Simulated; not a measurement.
# Run report: Cd24Te23N (charge −1), single-point calculation (part 1 of 2)

Cd24Te23N (defect cell, 48 atoms in the cell, total charge −1), computed with DFT PBE, scalar-relativistic, plane waves, PAW, spin-polarised.

The structure derives from a Materials Project entry.

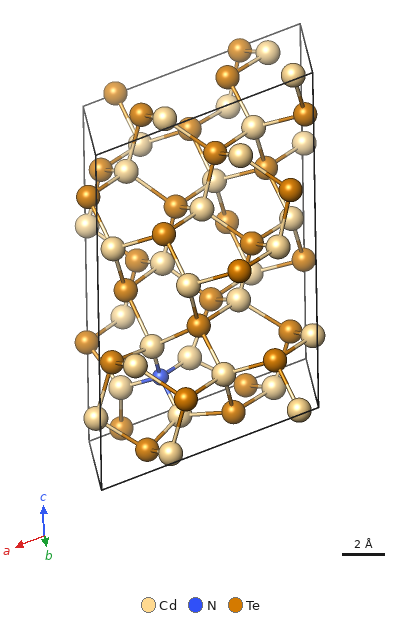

**Figure 1.** The input geometry (ball-and-stick view of the cell of the calculation, seen at an oblique angle). An atom can appear more than once, as a periodic image. Near neighbours in the periodic cell (some may lie outside the picture): Cd has 4 Te at 2.86 to 2.93 Å; Cd has 1 N at 2.22 to 2.23 Å and 3 Te at 2.97 to 3.04 Å; N has 4 Cd at 2.22 to 2.23 Å; Te has 4 Cd at 2.86 to 3.04 Å.

### Summary

- outcome: converged
- electrons treated: 854
- free energy: −359041.1887 eV
- Fermi energy: 6.572 eV
- gap on the k-point mesh: 0.37 eV
- net moment of the cell: 0.00 μB
- integrated absolute moment: 0.00 μB
- largest force (length of the vector): 0.043 eV/Å
- hardware: 8 threads of Arm Neoverse V1, 24 GiB of memory available, shared host
- wall time: 94 s (CPU time 12 min)
- peak memory: 4.5 GiB

### Notes

The program warns: some starting moments were not kept. The cell is charged and computed with a neutralising background, so its energy and pressure depend on the cell and aren't those of a real crystal.

### The input
```yaml
crystal:
  lattice:
    - [0.0, 8.0723, 7.636903]
    - [0.0, -8.0723, 7.636903]
    - [14.163246, 0.0, -7.636903]
  atoms:
    - { symbol: Cd, position: [0.4181081329, 0.755815534, 0.1666601633] }
    - { symbol: Cd, position: [0.865072766, 0.2744894259, 0.1671467725], spin: 0.2 }
    - { symbol: Cd, position: [0.7323326372, 0.534665017, 0.2951587332], spin: 0.2 }
    - { symbol: Cd, position: [0.248905203, 0.0925882171, 0.3305911772] }
    - { symbol: Cd, position: [0.077242325, 0.4126113542, 0.4976107933] }
    - { symbol: Cd, position: [0.5808248528, 0.9115686145, 0.4951588224] }
    - { symbol: Cd, position: [0.4182751224, 0.249502916, 0.6707298935] }
    - { symbol: Cd, position: [0.9141504838, 0.7452215745, 0.6623374145] }
    - { symbol: Cd, position: [0.746001809, 0.0816951536, 0.8356932873] }
    - { symbol: Cd, position: [0.252406487, 0.5829264513, 0.8380520083] }
    - { symbol: Cd, position: [0.0849447597, 0.9280164074, 0.0026751109] }
    - { symbol: Cd, position: [0.6033527475, 0.406727765, 0.0388677964], spin: 0.2 }
    - { symbol: Cd, position: [0.5434821729, 0.2090097975, 0.1670195942], spin: 0.2 }
    - { symbol: Cd, position: [0.0025197593, 0.6682319431, 0.1666554199] }
    - { symbol: Cd, position: [0.8349054301, 0.9944178996, 0.3297174149] }
    - { symbol: Cd, position: [0.3306498053, 0.4979516256, 0.3297031449] }
    - { symbol: Cd, position: [0.1629906084, 0.8289369957, 0.4949829407] }
    - { symbol: Cd, position: [0.6676924586, 0.3327881149, 0.4977565879] }
    - { symbol: Cd, position: [0.4999030061, 0.6637077045, 0.6667114352] }
    - { symbol: Cd, position: [-5.40327e-05, 0.1637097854, 0.6667952801] }
    - { symbol: Cd, position: [0.8346073692, 0.5006362771, 0.8383879387] }
    - { symbol: Cd, position: [0.3364982261, 1.0019602423, 0.8356908977] }
    - { symbol: Cd, position: [0.1675197844, 0.334663736, 0.0036951756] }
    - { symbol: Cd, position: [0.6717203631, 0.831603121, 0.003691167] }
    - { symbol: "N", position: [0.6869523612, 0.3567180753, 0.1667906625], spin: 0.2 }
    - { symbol: Te, position: [0.1877182899, 0.8587431366, 0.1667500935] }
    - { symbol: Te, position: [0.0126571963, 0.1909500245, 0.3262151865] }
    - { symbol: Te, position: [0.5248224603, 0.6801246977, 0.3273735723] }
    - { symbol: Te, position: [0.3520944457, 0.0226286445, 0.4977087462] }
    - { symbol: Te, position: [0.8475582998, 0.5199559954, 0.4891779334] }
    - { symbol: Te, position: [0.6861911746, 0.8543614855, 0.6658432149] }
    - { symbol: Te, position: [0.1871370778, 0.3551922704, 0.6676129021] }
    - { symbol: Te, position: [0.0210551938, 0.6914139402, 0.8357248821] }
    - { symbol: Te, position: [0.5249831694, 0.1976357293, 0.8441844565] }
    - { symbol: Te, position: [0.3640832765, 0.5193263033, 0.0059359538] }
    - { symbol: Te, position: [0.8530885213, 0.031300873, 0.0070264535] }
    - { symbol: Te, position: [0.0923719696, 0.4320882333, 0.166704226] }
    - { symbol: Te, position: [0.6042935408, 0.9513641819, 0.1666889528] }
    - { symbol: Te, position: [0.4446835881, 0.2717068572, 0.326621057] }
    - { symbol: Te, position: [0.9286683831, 0.7584102383, 0.3292214902] }
    - { symbol: Te, position: [0.7717904806, 0.1010600207, 0.4982295309] }
    - { symbol: Te, position: [0.270782444, 0.6009835848, 0.4987137081] }
    - { symbol: Te, position: [0.1069114878, 0.9342521373, 0.6661465852] }
    - { symbol: Te, position: [0.6074195511, 0.4347766386, 0.6672657854] }
    - { symbol: Te, position: [0.4402747277, 0.7698188749, 0.8352401345] }
    - { symbol: Te, position: [0.9385127346, 0.2687930662, 0.834706443] }
    - { symbol: Te, position: [0.7660269288, 0.5960706524, 0.0041639853] }
    - { symbol: Te, position: [0.2842817215, 0.1114161566, 0.0067570416] }
magnetization:
  spin_polarized: true
total_charge: -1
basis:
  ecutwfc: 420
  fft_grid_basis: typed
kpoints:
  mp_grid: { grid: [1, 1, 1] }
hamiltonian:
  xc: pbe
  pseudopotentials: { kind: paw }
scf:
  occupations: { method: gaussian, width: 0.05 }
output:
  forces: true
  stress: false
  eigenvalues: true
  bader: true
  write_density: true
  volumetric_format: npy
  populations: true
```

Launch command:
```bash
dft run input.yaml --threads 8 --pin off --max-ram 16384MiB --backend cpu --events-out ev --progress --plain --runs-dir out
```

### Log
```
Engine: dft, aarch64-unknown-linux-gnu
Pseudopotentials: kind: paw
Pseudopotential: Cd, paw, valence charge 20, recommended cutoff 420 eV (normal), Cd.paw
Pseudopotential: N, paw, valence charge 5, recommended cutoff 420 eV (normal), N.paw
Pseudopotential: Te, paw, valence charge 16, recommended cutoff 420 eV (normal), Te.paw
Functional definition: PBE
  parameter kappa = 0.804
  parameter beta = 0.06672455060314922
  exchange = pbe_x(kappa = kappa, mu = beta*pi^2/3)
  correlation = pbe_c(beta = beta)
Crystal: 48 atoms, lattice volume = 1746.254 Å³
Basis set: ecut = 420 eV, 34125 PW (Γ), exchange–correlation on 150×150×216 points (8 copies of the dense FFT grid, shifted against one another)
Bands: 513, of which v1, the nominal top of the filled ones, is band 427 counted from 1 (426 counted from 0)
Symmetry: 1 space group operations
Space group: P1 (ITA 1), of the structure as read, at distance tolerance 1.2e-4 Å
Magnetic group: BNS 1.1 (UNI 1), of the structure as read, at distance tolerance 1.2e-4 Å
k-points: 1
Non-local potential: Cd, projectors of the file, l = 0: 3, l = 1: 2, l = 2: 2, l = 3: 1
Non-local potential: N, projectors of the file, l = 0: 2, l = 1: 2, l = 2: 1
Non-local potential: Te, projectors of the file, l = 0: 2, l = 1: 2, l = 2: 2, l = 3: 2
PAW form: soft (Blöchl's): semilocal exchange-correlation on the pseudo side does not see the compensation charge
PAW one-centre angular grid: Cd, 590 points (default); XC on 64 Gauss nodes
PAW one-centre angular grid: N, 110 points (default); XC on 64 Gauss nodes
PAW one-centre angular grid: Te, 590 points (default); XC on 64 Gauss nodes
Initial density: superposition of atomic densities (chi_scale 0.1, normalization cell, long waves kept (reshape's long-wave potential 0.37 eV rms))
Starting moments: Σ|m| = 1 μB on 5 of 48 sites
Initial wavefunctions: pseudopotential atomic-orbital guess
Functional: x = pbe(κ = 0.804, μ = 0.2195149727645171), c = pbe(β = 0.06672455060314922)
SCF iter   1: F=—  HF=-359049.304725 eV  |F-HF|=—  |Δ(HF+E_count)|=         —  Δρ=1.39e-2 (↑1.39e-2 ↓1.21e-2)  dr2=2.94e1  dr2_m=1.37e-1  M=0.115 μB ∫|m|=0.206 μB  β_m=0.30  ethr=3.10e-3  ⟨swp⟩=6.0  Hψ=3654  notcnv=0  defer=79
preconditioner: auto → Resta (q_TF=auto, 2.422 Å⁻¹)  ε∞=4.2  [insulator: Δε(μ)=0.103 eV  Ē_g=10.251 eV  σ=0.050 eV  W_gap=0.85  n_scr=424 (ndim 8)  ℏωp=18.5 eV  f_vac=0.178  D(μ)=10.05/eV (n_scr^D=32)  ε∞_Penn≈4.2]
spin=Collinear: Resta preconditioning applied to the charge; magnetization (m = ρ↑ − ρ↓) channel mixes plain (no charge-response kernel on spin).
SCF iter   2: F=—  HF=-359044.411323 eV  |F-HF|=—  |Δ(HF+E_count)|=    4.89e0  Δρ=8.95e-3 (↑8.95e-3 ↓8.40e-3)  dr2=1.15e1  dr2_m=7.88e-2  M=0.000 μB ∫|m|=0.129 μB  β_m=0.30  ethr=3.10e-3  ⟨swp⟩=2.0  Hψ=1196  notcnv=0  defer=152
SCF iter   3: F=—  HF=-359041.399217 eV  |F-HF|=—  |Δ(HF+E_count)|=    3.01e0  Δρ=4.77e-3 (↑4.51e-3 ↓4.77e-3)  dr2=1.42e0  dr2_m=4.05e-2  M=0.000 μB ∫|m|=0.105 μB  β_m=0.30  ethr=1.35e-3  ⟨swp⟩=3.0  Hψ=1636  notcnv=0  defer=158
SCF iter   4: F=—  HF=-359041.159107 eV  |F-HF|=—  |Δ(HF+E_count)|=   2.40e-1  Δρ=3.04e-3 (↑2.61e-3 ↓3.04e-3)  dr2=3.54e-1  dr2_m=2.13e-2  M=0.000 μB ∫|m|=0.083 μB  β_m=0.30  ethr=1.67e-4  ⟨swp⟩=3.0  Hψ=1290  notcnv=0  defer=152
SCF iter   5: F=—  HF=-359041.160438 eV  |F-HF|=—  |Δ(HF+E_count)|=   1.33e-3  Δρ=1.14e-3 (↑1.14e-3 ↓1.14e-3)  dr2=3.98e-2  dr2_m=1.12e-2  M=0.000 μB ∫|m|=0.067 μB  β_m=0.30  ethr=4.15e-5  ⟨swp⟩=2.0  Hψ=1700  notcnv=0  defer=152
SCF iter   6: F=—  HF=-359041.180322 eV  |F-HF|=—  |Δ(HF+E_count)|=   1.99e-2  Δρ=8.04e-4 (↑8.04e-4 ↓5.96e-4)  dr2=7.83e-3  dr2_m=5.95e-3  M=0.000 μB ∫|m|=0.054 μB  β_m=0.30  ethr=4.66e-6  ⟨swp⟩=2.0  Hψ=1306  notcnv=0  defer=152
SCF iter   7: F=—  HF=-359041.183651 eV  |F-HF|=—  |Δ(HF+E_count)|=   3.33e-3  Δρ=4.71e-4 (↑4.55e-4 ↓4.71e-4)  dr2=1.81e-3  dr2_m=3.20e-3  M=0.000 μB ∫|m|=0.044 μB  β_m=0.30  ethr=9.17e-7  ⟨swp⟩=2.0  Hψ=1652  notcnv=0  defer=152
Mixer restart at iter 7: flushing history
spin-set hold released at iteration 7 (site moments contracting): the magnetisation degrees of freedom join the quasi-Newton model from the next iteration; the mixer history was flushed
SCF iter   8: F=—  HF=-359041.184719 eV  |F-HF|=—  |Δ(HF+E_count)|=   1.07e-3  Δρ=3.52e-4 (↑3.34e-4 ↓3.52e-4)  dr2=1.05e-3  dr2_m=1.74e-3  M=0.000 μB ∫|m|=0.037 μB  β_m=0.65  ethr=2.12e-7  ⟨swp⟩=2.0  Hψ=1092  notcnv=0  defer=152
SCF iter   9: F=—  HF=-359041.187169 eV  |F-HF|=—  |Δ(HF+E_count)|=   2.45e-3  Δρ=1.23e-4 (↑1.23e-4 ↓3.88e-5)  dr2=6.54e-4  dr2_m=3.67e-5  M=0.000 μB ∫|m|=0.011 μB  β_m=0.60  ethr=1.23e-7  ⟨swp⟩=2.5  Hψ=1489  notcnv=0  defer=152
SCF iter  10: F=—  HF=-359041.187339 eV  |F-HF|=—  |Δ(HF+E_count)|=   1.70e-4  Δρ=5.34e-5 (↑2.54e-5 ↓5.34e-5)  dr2=1.10e-4  dr2_m=1.57e-5  M=0.000 μB ∫|m|=0.007 μB  β_m=0.73  ethr=7.66e-8  ⟨swp⟩=2.0  Hψ=1306  notcnv=0  defer=152
SCF iter  11: F=—  HF=-359041.187275 eV  |F-HF|=—  |Δ(HF+E_count)|=   6.41e-5  Δρ=1.69e-5 (↑1.69e-5 ↓1.63e-5)  dr2=1.78e-5  dr2_m=1.91e-6  M=0.000 μB ∫|m|=0.002 μB  β_m=0.78  ethr=1.29e-8  ⟨swp⟩=2.0  Hψ=1306  notcnv=0  defer=152
SCF iter  12: F=—  HF=-359041.188697 eV  |F-HF|=—  |Δ(HF+E_count)|=   1.42e-3  Δρ=3.57e-6 (↑3.57e-6 ↓3.16e-6)  dr2=1.12e-6  dr2_m=4.87e-8  M=0.000 μB ∫|m|=0.000 μB  β_m=0.85  ethr=2.08e-9  ⟨swp⟩=2.0  Hψ=1458  notcnv=0  defer=152
SCF iter  13: F=—  HF=-359041.188699 eV  |F-HF|=—  |Δ(HF+E_count)|=   2.56e-6  Δρ=1.73e-6 (↑1.69e-6 ↓1.73e-6)  dr2=1.39e-7  dr2_m=3.23e-8  M=-0.000 μB ∫|m|=0.000 μB  β_m=0.92  ethr=1.31e-10  ⟨swp⟩=2.0  Hψ=1306  notcnv=0  defer=152
SCF iter  14: F=—  HF=-359041.188700 eV  |F-HF|=—  |Δ(HF+E_count)|=   4.15e-7  Δρ=5.39e-7 (↑5.39e-7 ↓5.39e-7)  dr2=1.25e-8  dr2_m=2.99e-9  M=-0.000 μB ∫|m|=0.000 μB  β_m=0.96  ethr=1.17e-11  ⟨swp⟩=13.0  Hψ=5353  notcnv=0
SCF iter  15: F=-359041.188700 eV  HF=-359041.188700 eV  |F-HF|=5.82e-10  |Δ(HF+E_count)|=   2.21e-8  Δρ=1.28e-7 (↑1.28e-7 ↓1.18e-7)  dr2=1.12e-9  dr2_m=4.92e-11  M=-0.000 μB ∫|m|=0.000 μB  ethr=1.47e-12  ⟨swp⟩=4.0  Hψ=2632  notcnv=0
SCF 1 converged in 15 iterations: F = -359041.188700 eV  dr2 = 1.12e-9
  greatest PAW one-centre occupation: 1.000 electrons in one spin orbital (limit 2), on the Cd atom at site 13 (counted from 0), in its partial waves of l = 0
```

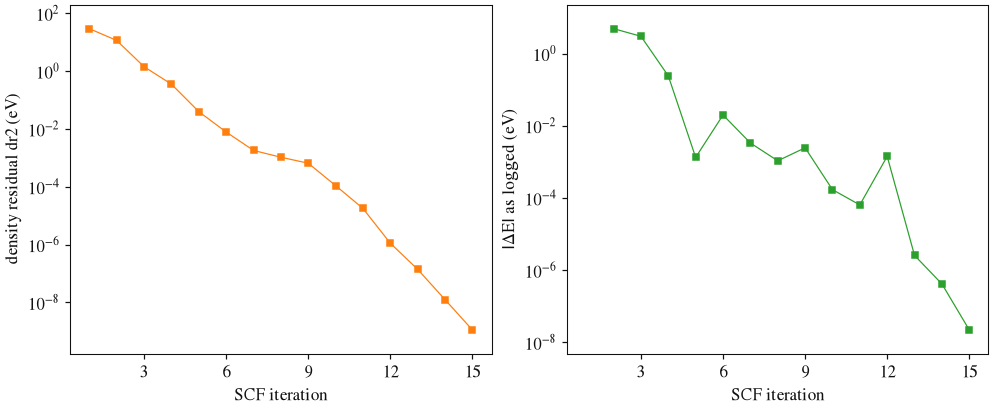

**Figure 2.** Convergence of the self-consistent field: density residual dr2 and size of the energy change against the SCF iteration. The residual falls at every step.

```
WARN: the starting moments were not kept: the SCF closed with an absolute magnetisation of 1.4e-5 μB, where they sum to 1 μB in size (5 sites). That is at most 0.1 of that sum. Measured as dr2_m measures the in/out step, that magnetisation stands 2.0e-11 eV from none, at or under the dr2_threshold of 1.0e-7 eV: it is no larger than a step whose dr2_m would equal this threshold. The system may hold no moment; this SCF shows only that its start led to no more than that. To try another start: raise the starting moments (crystal.atoms[].spin, magnetization.per_species, magnetization.initial_magnetization, or on a non-collinear deck that types none of these the spinor_matrix: blocks that start its atoms; where the total moment is fixed, keep their sum and leave initial_magnetization as it is; typed ones take the place of any that the run laid by itself, positive ones on a crystal's lanthanoids without a Hubbard term where scf.initial_density.shell_occupations: [] is typed) or, if the notice of its spin-set hold's release reads "site moments contracting" or "site moments show no strong build", lengthen the hold (scf.mixing.spin_hold: { on: { confirm: 4 } }). Each may lead to a state that holds a moment. A second SCF, from the converged charge density, with the starting moments and any scf.initial_density.shell_occupations laid on it anew, would have followed, and was not run: the deck does not ask for one (magnetization.retry_lost_moments is false, the default). To let it run, set magnetization.retry_lost_moments: true and run the deck again, where that key's refused combinations let it; where memory then withholds it, that run's warning says so.
SCF converged after 15 iterations
Magnetization: -0.0000 μB (427.0000 up, 427.0000 down)
Absolute magnetization: 0.0000 μB (∫|ρ↑−ρ↓|, with the PAW one-centre terms)
Spin contamination: 0.0000 ħ² per cell (⟨S²⟩ above its minimum at these occupations)
```
